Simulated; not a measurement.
# AlN (P6_3mc): Ru_Al, q = +1

Wanted: the geometry of Ru_Al at charge +1 in AlN (P6_3mc), and the states that it brings. We take a cell of 72 host atoms with 1 Al taken out and 1 Ru put in.

Method: plane-wave PAW DFT, r2SCAN; relaxation and single points of a defect supercell at fixed charge in a uniform background.

## Step 1: Starting point

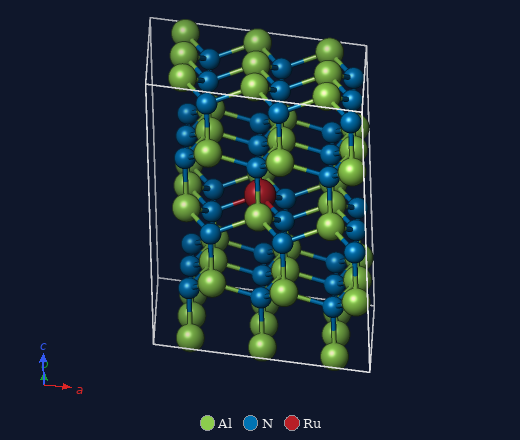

Start, viewed slightly off an axis; aluminium green, nitrogen blue, ruthenium red. Some periodic images of atoms are drawn too.

The cell holds 72 atoms: 35 Al, 36 N and 1 Ru. Cell: a = 9.320 Å, b = 9.320 Å, c = 9.956 Å, α = 90.0°, β = 90.0°, γ = 120.0°. It derives from AlN (space group P6_3mc). Nearest the centre at fractional (0.444, 0.556, 0.500): Ru34 at 0.00 Å, N11 at 1.89 Å, N43 at 1.89 Å, N35 at 1.89 Å, N40 at 1.90 Å, Al9 at 3.07 Å, Al13 at 3.07 Å, Al41 at 3.07 Å. The cell carries charge +1.

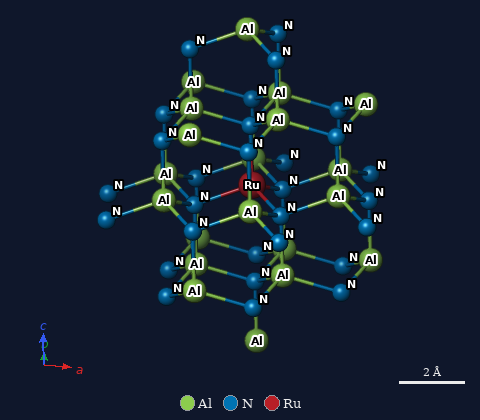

The atoms within 5 Å of the centre.

Structure file:

```xyz
72
Lattice="9.3196 0.0000 0.0000 -4.6598 8.0710 0.0000 0.0000 0.0000 9.9565" Properties=species:S:1:pos:R:3 pbc="T T T"
Al    1.5533    0.8968    2.4852
Al    0.0000    1.7936    4.9743
N     1.5533    0.8968    4.3848
N     0.0000    1.7936    1.8957
Al    1.5533    0.8968    7.4634
Al    0.0000    1.7936    9.9525
N     1.5533    0.8968    9.3631
N     0.0000    1.7936    6.8739
Al    0.0000    3.5871    2.4852
Al   -1.5533    4.4839    4.9743
N     0.0000    3.5871    4.3848
N    -1.5533    4.4839    1.8957
Al    0.0000    3.5871    7.4634
Al   -1.5533    4.4839    9.9525
N     0.0000    3.5871    9.3631
N    -1.5533    4.4839    6.8739
Al   -1.5533    6.2774    2.4852
Al   -3.1065    7.1742    4.9743
N    -1.5533    6.2774    4.3848
N    -3.1065    7.1742    1.8957
Al   -1.5533    6.2774    7.4634
Al   -3.1065    7.1742    9.9525
N    -1.5533    6.2774    9.3631
N    -3.1065    7.1742    6.8739
Al    4.6598    0.8968    2.4852
Al    3.1065    1.7936    4.9743
N     4.6598    0.8968    4.3848
N     3.1065    1.7936    1.8957
Al    4.6598    0.8968    7.4634
Al    3.1065    1.7936    9.9525
N     4.6598    0.8968    9.3631
N     3.1065    1.7936    6.8739
Al    3.1065    3.5871    2.4852
Ru    1.5533    4.4839    4.9743
N     3.1065    3.5871    4.3848
N     1.5533    4.4839    1.8957
Al    3.1065    3.5871    7.4634
Al    1.5533    4.4839    9.9525
N     3.1065    3.5871    9.3631
N     1.5533    4.4839    6.8739
Al    1.5533    6.2774    2.4852
Al    0.0000    7.1742    4.9743
N     1.5533    6.2774    4.3848
N     0.0000    7.1742    1.8957
Al    1.5533    6.2774    7.4634
Al    0.0000    7.1742    9.9525
N     1.5533    6.2774    9.3631
N     0.0000    7.1742    6.8739
Al    7.7663    0.8968    2.4852
Al    6.2130    1.7936    4.9743
N     7.7663    0.8968    4.3848
N     6.2130    1.7936    1.8957
Al    7.7663    0.8968    7.4634
Al    6.2130    1.7936    9.9525
N     7.7663    0.8968    9.3631
N     6.2130    1.7936    6.8739
Al    6.2130    3.5871    2.4852
Al    4.6598    4.4839    4.9743
N     6.2130    3.5871    4.3848
N     4.6598    4.4839    1.8957
Al    6.2130    3.5871    7.4634
Al    4.6598    4.4839    9.9525
N     6.2130    3.5871    9.3631
N     4.6598    4.4839    6.8739
Al    4.6598    6.2774    2.4852
Al    3.1065    7.1742    4.9743
N     4.6598    6.2774    4.3848
N     3.1065    7.1742    1.8957
Al    4.6598    6.2774    7.4634
Al    3.1065    7.1742    9.9525
N     4.6598    6.2774    9.3631
N     3.1065    7.1742    6.8739
```

Known beforehand: the electronic dielectric constant, (4.49, 4.49, 4.72), and the static one, (8.15, 8.15, 9.65), computed on the host (DFPT, PBEsol, on the r2SCAN cell), and a cell off the functional's own equilibrium shifts the ionic part.

The cell's shortest repeat is 9.3 Å.

## Step 2: Relaxation, r2SCAN

Each atom starts 0.05 Å or so off its site in a random direction: a symmetric start keeps its symmetry, and would miss off-centre moves and Jahn–Teller distortions. Forces are taken at one point at (¼, ¼, ¼). The cell holds 1 electron fewer than the neutral one, with a uniform background that keeps it neutral on the whole.

The input, qp1.relax/input.yaml:

```yaml
crystal:
  lattice:
    - [9.31956554, 9.0e-08, 0.0]
    - [-4.65978284, 8.07098046, 0.0]
    - [0.0, 0.0, 9.95647772]
  atoms:
    - { symbol: Al, position: [0.22222222, 0.11111111, 0.24960167] }
    - { symbol: Al, position: [0.11111111, 0.22222222, 0.49960167] }
    - { symbol: "N", position: [0.22222222, 0.11111111, 0.44039833] }
    - { symbol: "N", position: [0.11111111, 0.22222222, 0.19039833] }
    - { symbol: Al, position: [0.22222222, 0.11111111, 0.74960167] }
    - { symbol: Al, position: [0.11111111, 0.22222222, 0.99960167] }
    - { symbol: "N", position: [0.22222222, 0.11111111, 0.94039833] }
    - { symbol: "N", position: [0.11111111, 0.22222222, 0.69039833] }
    - { symbol: Al, position: [0.22222222, 0.44444444, 0.24960167] }
    - { symbol: Al, position: [0.11111111, 0.55555556, 0.49960167] }
    - { symbol: "N", position: [0.22222222, 0.44444444, 0.44039833] }
    - { symbol: "N", position: [0.11111111, 0.55555556, 0.19039833] }
    - { symbol: Al, position: [0.22222222, 0.44444444, 0.74960167] }
    - { symbol: Al, position: [0.11111111, 0.55555556, 0.99960167] }
    - { symbol: "N", position: [0.22222222, 0.44444444, 0.94039833] }
    - { symbol: "N", position: [0.11111111, 0.55555556, 0.69039833] }
    - { symbol: Al, position: [0.22222222, 0.77777778, 0.24960167] }
    - { symbol: Al, position: [0.11111111, 0.88888889, 0.49960167] }
    - { symbol: "N", position: [0.22222222, 0.77777778, 0.44039833] }
    - { symbol: "N", position: [0.11111111, 0.88888889, 0.19039833] }
    - { symbol: Al, position: [0.22222222, 0.77777778, 0.74960167] }
    - { symbol: Al, position: [0.11111111, 0.88888889, 0.99960167] }
    - { symbol: "N", position: [0.22222222, 0.77777778, 0.94039833] }
    - { symbol: "N", position: [0.11111111, 0.88888889, 0.69039833] }
    - { symbol: Al, position: [0.55555556, 0.11111111, 0.24960167] }
    - { symbol: Al, position: [0.44444444, 0.22222222, 0.49960167] }
    - { symbol: "N", position: [0.55555556, 0.11111111, 0.44039833] }
    - { symbol: "N", position: [0.44444444, 0.22222222, 0.19039833] }
    - { symbol: Al, position: [0.55555556, 0.11111111, 0.74960167] }
    - { symbol: Al, position: [0.44444444, 0.22222222, 0.99960167] }
    - { symbol: "N", position: [0.55555556, 0.11111111, 0.94039833] }
    - { symbol: "N", position: [0.44444444, 0.22222222, 0.69039833] }
    - { symbol: Al, position: [0.55555556, 0.44444444, 0.24960167] }
    - { symbol: Ru, position: [0.44444444, 0.55555556, 0.49960167] }
    - { symbol: "N", position: [0.55555556, 0.44444444, 0.44039833] }
    - { symbol: "N", position: [0.44444444, 0.55555556, 0.19039833] }
    - { symbol: Al, position: [0.55555556, 0.44444444, 0.74960167] }
    - { symbol: Al, position: [0.44444444, 0.55555556, 0.99960167] }
    - { symbol: "N", position: [0.55555556, 0.44444444, 0.94039833] }
    - { symbol: "N", position: [0.44444444, 0.55555556, 0.69039833] }
    - { symbol: Al, position: [0.55555556, 0.77777778, 0.24960167] }
    - { symbol: Al, position: [0.44444444, 0.88888889, 0.49960167] }
    - { symbol: "N", position: [0.55555556, 0.77777778, 0.44039833] }
    - { symbol: "N", position: [0.44444444, 0.88888889, 0.19039833] }
    - { symbol: Al, position: [0.55555556, 0.77777778, 0.74960167] }
    - { symbol: Al, position: [0.44444444, 0.88888889, 0.99960167] }
    - { symbol: "N", position: [0.55555556, 0.77777778, 0.94039833] }
    - { symbol: "N", position: [0.44444444, 0.88888889, 0.69039833] }
    - { symbol: Al, position: [0.88888889, 0.11111111, 0.24960167] }
    - { symbol: Al, position: [0.77777778, 0.22222222, 0.49960167] }
    - { symbol: "N", position: [0.88888889, 0.11111111, 0.44039833] }
    - { symbol: "N", position: [0.77777778, 0.22222222, 0.19039833] }
    - { symbol: Al, position: [0.88888889, 0.11111111, 0.74960167] }
    - { symbol: Al, position: [0.77777778, 0.22222222, 0.99960167] }
    - { symbol: "N", position: [0.88888889, 0.11111111, 0.94039833] }
    - { symbol: "N", position: [0.77777778, 0.22222222, 0.69039833] }
    - { symbol: Al, position: [0.88888889, 0.44444444, 0.24960167] }
    - { symbol: Al, position: [0.77777778, 0.55555556, 0.49960167] }
    - { symbol: "N", position: [0.88888889, 0.44444444, 0.44039833] }
    - { symbol: "N", position: [0.77777778, 0.55555556, 0.19039833] }
    - { symbol: Al, position: [0.88888889, 0.44444444, 0.74960167] }
    - { symbol: Al, position: [0.77777778, 0.55555556, 0.99960167] }
    - { symbol: "N", position: [0.88888889, 0.44444444, 0.94039833] }
    - { symbol: "N", position: [0.77777778, 0.55555556, 0.69039833] }
    - { symbol: Al, position: [0.88888889, 0.77777778, 0.24960167] }
    - { symbol: Al, position: [0.77777778, 0.88888889, 0.49960167] }
    - { symbol: "N", position: [0.88888889, 0.77777778, 0.44039833] }
    - { symbol: "N", position: [0.77777778, 0.88888889, 0.19039833] }
    - { symbol: Al, position: [0.88888889, 0.77777778, 0.74960167] }
    - { symbol: Al, position: [0.77777778, 0.88888889, 0.99960167] }
    - { symbol: "N", position: [0.88888889, 0.77777778, 0.94039833] }
    - { symbol: "N", position: [0.77777778, 0.88888889, 0.69039833] }
  host:
    repeats: [3, 3, 2]
    atoms:
      - { symbol: Al, position: [0.66666667, 0.33333333, 0.49920333] }
      - { symbol: Al, position: [0.33333333, 0.66666667, 0.99920333] }
      - { symbol: "N", position: [0.66666667, 0.33333333, 0.88079667] }
      - { symbol: "N", position: [0.33333333, 0.66666667, 0.38079667] }
total_charge: 1
basis:
  ecutwfc: 500
  xc_grid: 2
hamiltonian:
  xc: r2scan
  pseudopotentials: { kind: paw, paw: { folder: soft_1 } }
kpoints:
  mp_grid: { grid: [1, 1, 1], shift: [0.25, 0.25, 0.25] }
scf:
  occupations: { method: fixed }
  max_iter: 80
output:
  forces: true
  charged_corrections:
    epsilon: [4.49, 4.49, 4.72]
    static_epsilon: [8.15, 8.15, 9.65]
    defect_position: [0.444444, 0.555556, 0.499602]
relax:
  f_tol: 0.02
  max_steps: 80
  random_displacement: { amplitude: 0.05, seed: 1508 }
checkpoint:
  write: "../qp1.relax.run"
  compress: false
  write_wavefunctions: true
  write_every: 100000
```

Command:

```
> dft run input.yaml --threads 4 --pin off --max-ram 15073MiB --backend cpu --events-out ev --progress --plain --runs-dir out
```

Numbers of over 12 decimals in the logs are rounded to 6 here.

The log of the run:

```text
[... repeated set-up lines and file paths are left out, and long positions are rounded to six places ...]
Engine: dft, aarch64-unknown-linux-gnu
Pseudopotentials: kind: paw
Pseudopotential: Al, paw, valence charge 3, recommended cutoff 500 eV (meta_gga), soft_1/Al.paw
Pseudopotential: N, paw, valence charge 5, recommended cutoff 500 eV (meta_gga), soft_1/N.paw
Pseudopotential: Ru, paw, valence charge 16, recommended cutoff 500 eV (meta_gga), soft_1/Ru.paw
Functional definition: r2SCAN
  parameter k0 = 0.174
  parameter k1 = 0.065
  parameter a1 = 4.9479
  exchange = r2scan_x(k0 = k0, k1 = k1, a1 = a1)
  correlation = r2scan_c
Crystal: 72 atoms, lattice volume = 748.907 Å³
Basis set: ecut = 500 eV, 18913 PW (Γ), exchange–correlation on 144×144×150 points (8 copies of the dense FFT grid, shifted against one another)
Bands: 222, of which v1, the nominal top of the filled ones, is band 150 counted from 1 (149 counted from 0)
Symmetry: 1 space group operations
k-points: 1
Non-local potential: Al, projectors of the file, l = 0: 2, l = 1: 2, l = 2: 1
Non-local potential: N, projectors of the file, l = 0: 2, l = 1: 2, l = 2: 1
Non-local potential: Ru, projectors of the file, l = 0: 3, l = 1: 2, l = 2: 2, l = 3: 1
PAW form: soft (Blöchl's): semilocal exchange-correlation on the pseudo side does not see the compensation charge
PAW frozen core: Al, regenerated for the run's functional (the file was generated under x = pbe(κ = 0.804, μ = 0.219515), c = pbe(β = 0.066725))
PAW frozen core: N, regenerated for the run's functional (the file was generated under x = pbe(κ = 0.804, μ = 0.219515), c = pbe(β = 0.066725))
PAW frozen core: Ru, regenerated for the run's functional (the file was generated under x = pbe(κ = 0.804, μ = 0.219515), c = pbe(β = 0.066725))
PAW one-centre angular grid: Al, 302 points (default); XC on 160 Gauss nodes
PAW one-centre angular grid: N, 302 points (default); XC on 160 Gauss nodes
PAW one-centre angular grid: Ru, 590 points (default); XC on 160 Gauss nodes
Initial density: superposition of atomic densities (chi_scale 0.1, normalization cell, long waves kept (reshape's long-wave potential 0.06 eV rms))
Initial wavefunctions: pseudopotential atomic-orbital guess
Functional: x = r2scan, c = r2scan; τ floored in thin density (d = 2e-4 eV/Å³)
SCF iter   1: F=—  HF=-38816.231179 eV  |F-HF|=—  |Δ(HF+E_count)|=         —  Δρ=1.40e-1  dr2=1.78e2  dr2_τ=2.02e1  ethr=3.10e-3  ⟨swp⟩=6.0  Hψ=753  notcnv=0  defer=69
preconditioner: auto → Resta (q_TF=auto, 2.342 Å⁻¹)  ε∞=3.4  [insulator: Δε(μ)=1.353 eV  Ē_g=15.024 eV  n_scr=162 (ndim 8)  ℏωp=23.2 eV  f_vac=0.000  ε∞_Penn≈3.4]
SCF iter   2: F=—  HF=-38773.114617 eV  |F-HF|=—  |Δ(HF+E_count)|=    4.31e1  Δρ=5.00e-2  dr2=1.34e1  dr2_τ=4.58e0  ethr=3.10e-3  ⟨swp⟩=4.0  Hψ=538  notcnv=0  defer=69
SCF iter   3: F=—  HF=-38776.839833 eV  |F-HF|=—  |Δ(HF+E_count)|=    3.73e0  Δρ=2.77e-2  dr2=4.54e0  dr2_τ=4.50e-1  ethr=3.10e-3  ⟨swp⟩=3.0  Hψ=384  notcnv=0  defer=70
SCF iter   4: F=—  HF=-38777.235454 eV  |F-HF|=—  |Δ(HF+E_count)|=   3.96e-1  Δρ=1.46e-2  dr2=1.96e0  dr2_τ=3.19e-1  ethr=1.51e-3  ⟨swp⟩=3.0  Hψ=384  notcnv=0  defer=70
SCF iter   5: F=—  HF=-38776.988918 eV  |F-HF|=—  |Δ(HF+E_count)|=   2.47e-1  Δρ=1.90e-3  dr2=1.60e-2  dr2_τ=2.35e-3  ethr=6.53e-4  ⟨swp⟩=3.0  Hψ=384  notcnv=0  defer=70
SCF iter   6: F=—  HF=-38776.991287 eV  |F-HF|=—  |Δ(HF+E_count)|=   2.37e-3  Δρ=5.92e-4  dr2=2.49e-3  dr2_τ=3.23e-4  ethr=5.32e-6  ⟨swp⟩=2.0  Hψ=268  notcnv=0  defer=70
SCF iter   7: F=—  HF=-38776.990922 eV  |F-HF|=—  |Δ(HF+E_count)|=   3.65e-4  Δρ=1.72e-4  dr2=2.41e-4  dr2_τ=2.24e-5  ethr=8.31e-7  ⟨swp⟩=2.0  Hψ=301  notcnv=0  defer=70
SCF iter   8: F=—  HF=-38776.990903 eV  |F-HF|=—  |Δ(HF+E_count)|=   1.85e-5  Δρ=5.08e-5  dr2=1.88e-5  dr2_τ=2.83e-6  ethr=8.03e-8  ⟨swp⟩=2.0  Hψ=361  notcnv=0  defer=70
SCF iter   9: F=-38776.990899 eV  HF=-38776.990901 eV  |F-HF|=2.24e-6  |Δ(HF+E_count)|=   2.01e-6  Δρ=2.23e-5  dr2=3.95e-6  dr2_τ=4.31e-7  ethr=3.33e-9  ⟨swp⟩=4.0  Hψ=606  notcnv=0
SCF 1 converged in 9 iterations: F = -38776.990899 eV  dr2 = 3.95e-6
  greatest PAW one-centre occupation: 1.000 electrons in one spin orbital (limit 2), on the Ru atom at site 33 (counted from 0), in its partial waves of l = 0
relax step   1: F+E_penalty+E_count = -38776.99089880 eV  Δ(F+E_penalty+E_count) = +0.000e0 eV  max|allowed force component| = 2.153e0 eV/Å  Δτ_max = 0.0000 Å  (9 SCF iters, dr2 threshold 1.00e-5 eV, accepted)
[...]
relax step   2: F+E_penalty+E_count = -38778.87179285 eV  Δ(F+E_penalty+E_count) = -1.881e0 eV  max|allowed force component| = 1.155e0 eV/Å  Δτ_max = 0.0916 Å  (6 SCF iters, dr2 threshold 1.00e-4 eV, accepted)
relax step   3: F+E_penalty+E_count = -38779.42079560 eV  Δ(F+E_penalty+E_count) = -5.490e-1 eV  max|allowed force component| = 6.010e-1 eV/Å  Δτ_max = 0.2000 Å  (7 SCF iters, dr2 threshold 8.33e-5 eV, accepted)
relax step   4: F+E_penalty+E_count = -38779.50310342 eV  Δ(F+E_penalty+E_count) = -8.231e-2 eV  max|allowed force component| = 7.730e-2 eV/Å  Δτ_max = 0.0871 Å  (6 SCF iters, dr2 threshold 9.79e-5 eV, accepted)
relax step   5: F+E_penalty+E_count = -38779.50543194 eV  Δ(F+E_penalty+E_count) = -2.329e-3 eV  max|allowed force component| = 3.743e-2 eV/Å  Δτ_max = 0.0086 Å  (7 SCF iters, accepted)
[...]
relax step   6: F+E_penalty+E_count = -38779.50555649 eV  Δ(F+E_penalty+E_count) = -1.246e-4 eV  max|allowed force component| = 1.210e-2 eV/Å  Δτ_max = 0.0026 Å  (6 SCF iters, accepted)
NSCF: frozen V_eff on 1 k-points
the band table was solved once a step of the walk had ended and its energy, with any forces and stress, was formed, with the checks that follow a solve (1184 applications of the Hamiltonian). They found nothing against the state; [...]
iter 1 solved again at ethr=6.88e-12 eV; its pass at ethr=3.10e-3 eV (dr2=2.06e-8 eV) is discarded
SCF iter   1: F=—  HF=-38779.505556 eV  |F-HF|=—  |Δ(HF+E_count)|=         —  Δρ=1.88e-6  dr2=2.06e-8  dr2_τ=3.75e-9  ethr=6.88e-12  ⟨swp⟩=1.0  Hψ=619  notcnv=0
SCF iter   2: F=-38779.505556 eV  HF=-38779.505556 eV  |F-HF|=2.47e-9  |Δ(HF+E_count)|=   4.42e-9  Δρ=1.03e-6  dr2=5.88e-9  dr2_τ=6.61e-10  ethr=6.88e-12  ⟨swp⟩=3.0  Hψ=525  notcnv=0
SCF 7 converged in 2 iterations: F = -38779.505556 eV  dr2 = 5.88e-9
NSCF: frozen V_eff on 1 k-points
the band table was solved once a step of the walk had ended and its energy, with any forces and stress, was formed, with the checks that follow a solve (792 applications of the Hamiltonian). They found nothing against the state; [...]
SCF converged after 2 iterations
Free energy (F): -38779.505556 eV
Harris-Foulkes:  -38779.505556 eV  (|F-HF|=2.47e-9)
Internal energy: -38779.505556 eV  (E = F + TS)
E sigma→0 (E₀):  -38779.505556 eV
Fermi energy:    8.422313 eV
--- Per-component energies (eV) ---
  E_band       = 154.365446
  E_kinetic    = 6098.906647
  E_local      = -10548.741513  (includes V_loc(G=0)·N_el)
  E_nonlocal   = 1976.395303
  E_hartree    = 3998.861815
  E_xc         = -3583.220135
  E_vxc        = -4434.292346  (∫ρ·V_xc dr)
  E_paw        = -24823.830777  (= ΣΔE_a)
  E_vpaw       = -1176.618234  (= ΣTr[D̂ρ^β])
  E_aug_tail   = 0.001060  (compensation charges beyond the density's cutoff)
  E_vtau       = 240.989705  (kinetic-family band-sum trace: ∫τ·v_τ [+ j·A + Jᵃ·Aᵃ] dr)
  E_ewald      = -11894.398888
  E_core_change = -3.479069  (= ΣΔE_core)
  E_smearing   = -0.000000  (= −TS)
  E_closure    = -0.000000  (closes the sum)
  E_deformation_potential = 17.466568  (in the stress; not in F)
  Σ components = -38779.505556   (vs F -38779.505556, Δ=0.00e0)
--- Forces (eV/Å), atoms counted from 1 ---
  atom   1  Al    -0.00044057     0.00121150     0.00045360
  atom   2  Al    -0.00106599     0.00088614     0.00138936
  [... 6 atoms left out ...]
  atom   9  Al    -0.00133566    -0.00046859     0.00466404
  [... 1 atom left out ...]
  atom  11  N     -0.00654488    -0.00072576     0.00027613
  [... 1 atom left out ...]
  atom  13  Al     0.00110207    -0.00063628    -0.00006814
  [... 20 atoms left out ...]
  atom  34  Ru     0.01154320     0.00133010    -0.01111967
  atom  35  N     -0.01207034     0.00514190    -0.00070406
  [... 1 atom left out ...]
  atom  37  Al     0.00169748    -0.00008520     0.00124599
  [... 2 atoms left out ...]
  atom  40  N     -0.00375633    -0.00042691     0.00593488
  atom  41  Al    -0.00032648     0.00299427     0.00192137
  [... 1 atom left out ...]
  atom  43  N     -0.00260341    -0.00427264     0.00087530
  [... 1 atom left out ...]
  atom  45  Al    -0.00080178     0.00161272     0.00066879
  [... 27 atoms left out ...]
  max |Σ_I F_I| component: 2.90e-2 eV/Å
--- Charged-cell corrections in eV (Makov–Payne, q = +1.000 e, ε = [8.150, 8.150, 9.650]) ---
  F (periodic)     = -38779.505556  (uncorrected; the corrections below are reported, never added to it)
  E_corr1          = +0.262777  (monopole, q²α_M/2ε̄L, of the cell on which ε is isotropic)
  F Makov-Payne    = -38779.242779  (F + E_corr1; no measured alignment; for a localised charge, not one spread in a band: unchecked)
  no potential alignment in this run, which stands beside a crystal: run the host's input off dft write-host-input, and read the two finished runs by dft place-levels (neither reads a slab, a wire or a sheet, whose cell leaves a vacuum)
--- Band table (eV) ---
  k-point 0: bands = ["-66.6645", "-36.1182", "-36.0941", "-35.6348", [... 214 left out ...] "18.0123", "18.0485", "18.0903", "18.1600"]
--- Relaxed structure (6 steps of the walk, 6 accepted, 0 SCFs on fresh bases) ---
  F+E_penalty+E_count = -38779.50555649 eV   max|allowed force component| = 1.210e-2 eV/Å
  atoms:
    - { symbol: Al, position: [0.222465, 0.111584, 0.249711] }
    - { symbol: Al, position: [0.107661, 0.217817, 0.502343] }
    [... 6 atoms left out ...]
    - { symbol: Al, position: [0.218668, 0.443289, 0.245378] }
    [... 1 atom left out ...]
    - { symbol: N, position: [0.211828, 0.440175, 0.438096] }
    [... 1 atom left out ...]
    - { symbol: Al, position: [0.220935, 0.444277, 0.750638] }
    [... 20 atoms left out ...]
    - { symbol: Ru, position: [0.445548, 0.555374, 0.485058] }
    - { symbol: N, position: [0.561809, 0.439051, 0.437767] }
    [... 1 atom left out ...]
    - { symbol: Al, position: [0.556752, 0.444220, 0.750742] }
    [... 2 atoms left out ...]
    - { symbol: N, position: [0.445028, 0.556032, 0.690297] }
    - { symbol: Al, position: [0.557685, 0.782296, 0.245444] }
    [... 1 atom left out ...]
    - { symbol: N, position: [0.560908, 0.789238, 0.438160] }
    [... 1 atom left out ...]
    - { symbol: Al, position: [0.556731, 0.780071, 0.750626] }
    [... 27 atoms left out ...]
```

Run time: 97 s. Hardware: 4 threads of Arm Neoverse V1, shared host; peak memory 1.7 GiB; 6.2 min of CPU time.

(Part 1 of 2 ends here.)

[Logs are printed without paths, hosts, clocks, repeated set-up lines and the standing remarks that a program may print on its own settings, such as how far it seeks lower states.]

[Hosts, paths, dates, database ids (printed as entryN), source tags and the programs' standing remarks are cut or masked in the printed files.]

[A defect's name tells the site on which it was built; relaxed atoms can leave that site.]

[For some hosts the program warned that the k-mesh of the response run may be too coarse for force constants and the static dielectric constant; such warnings are not shown here.]
